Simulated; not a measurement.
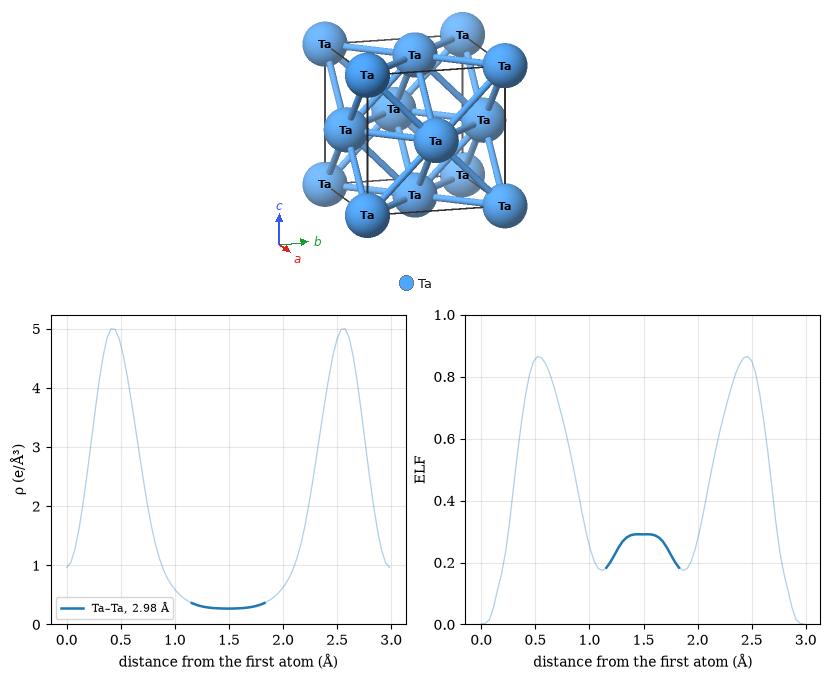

*Ta. Valence charge density (pseudo) and ELF along straight lines between neighbouring atoms. Thin, pale parts lie inside the atomic spheres. The structure is drawn too.*

Space group Fm-3m.

Level of theory: the program Kohn-Sham DFT of a periodic cell, BPBE, spin-orbit coupling, PseudoDojo standard.

Core electrons are replaced by pseudopotentials, and the valence fields are smoothed inside the atomic spheres.

```
Ta
1.0
     4.22000    0.00000    0.00000
     0.00000    4.22000    0.00000
     0.00000    0.00000    4.22000
Ta
4
Direct
  0.00000 0.00000 0.00000
  0.50000 0.50000 0.00000
  0.50000 0.00000 0.50000
  0.00000 0.50000 0.50000
```

What can be read from the curves?

Ta–Ta (2.98 Å): ρ is about 0.27 e/Å³ halfway; the ELF is about 0.30 at the midpoint (no shared electron pair shows on this line).

Run time: the run behind this took 13 s on one thread of Arm Neoverse V1, with a peak memory of 0.35 GiB. The host was shared with other jobs. The program was a development build.
